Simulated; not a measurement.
# YVO₄: how the Seebeck coefficient falls with doping

YVO₄, tetragonal, space group I4₁/amd (No. 141), a = 7.100 Å and c = 6.270 Å. The bands were computed in the unnamed code with LDA and spin–orbit coupling on 8 × 8 × 8 k-points. Transport follows from them with one relaxation time τ for all states and with bands that stay as they are when carriers are added. The cell is the measured one.

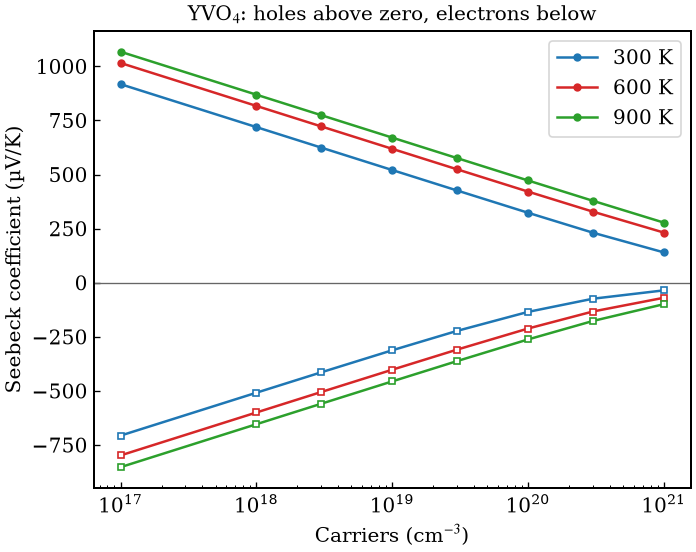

With 10²⁰ carriers per cm³ at 300 K, holes give 323 µV/K and electrons −135 µV/K. The larger value goes with the band edge that holds more states: the density-of-states masses at 300 K are 6.1 m_e for holes and 1.1 m_e for electrons, all valleys counted. Between 10¹⁸ and 10¹⁹ cm⁻³ |S| of electrons falls by 196 µV/K, close to (k_B/e) ln 10 = 198 µV/K, the step per tenfold doping when carriers are few enough for Boltzmann statistics. From 10²⁰ to 10²¹ cm⁻³ |S| of electrons falls by only 100 µV/K; at the heavier doping the Fermi level lies 0.29 eV inside the band. At every doping shown |S| is larger at 900 K than at 300 K.

Wall times in the study that this comes from, which may hold more runs than are used here (unnamed code, YVO4, 12 atoms, cutoff 420 eV), all on 4 threads of Intel Xeon at 2.50GHz (Skylake/Cascade Lake), shared host:

| run | level | k-mesh | dense mesh | wall time |
| --- | --- | --- | --- | --- |
| SCF | LDA | 4×4×4 | – | 6.8 s |
| relaxation of atoms | LDA | 6×6×6 | – | 65 s |
| SCF | LDA, spin-orbit | 6×6×6 | – | 73 s |
| SCF, dense-mesh levels and bands, from a saved state | LDA, spin-orbit | 6×6×6 | 8×8×8 | 5 min |
| SCF and states at listed k-points, from a saved state | LDA, spin-orbit | 6×6×6 | – | 5.1 min |

Each time is that of one step. Some steps read the files of earlier runs, which need not all be listed here.
